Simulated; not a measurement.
# Second-order quadrupolar lines: ⁸⁷Rb in RbNH₂

RbNH₂ (space group P2₁/m, No. 11). The field gradients at the nuclei come from a PBE calculation by the program. ⁸⁷Rb has spin 3/2. Drawn is its central transition under fast spinning, to second order in the quadrupolar coupling, with 0.25 ppm of broadening; dotted lines mark the isotropic shift.

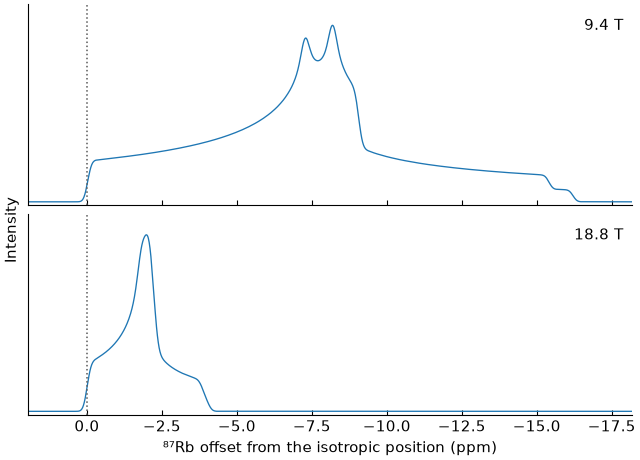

```
site               neighbours  atoms in the computed cell  C_Q (MHz)     η
  Rb  six N at 2.93 to 3.53 Å                           2       1.99  0.89
```

The steps and horns of the line aren't separate sites; they belong to crystallites turned differently against the field. The second-order effect pulls the line to the right of its isotropic position, the centre of gravity of Rb by 7.2 ppm at 9.4 T and by 1.8 ppm at 18.8 T. In ppm it falls with the square of the field, so the line also narrows by the same factor, 4.0. Whether RbNH₂ takes this structure at room conditions isn't tested here.

Run time: 1.1 s on 4 threads of Arm Neoverse V1, shared host (SCF and fields at the nuclei, PBE, RbH2N, 8 atoms, k-mesh 4×5×3, cutoff 420 eV).
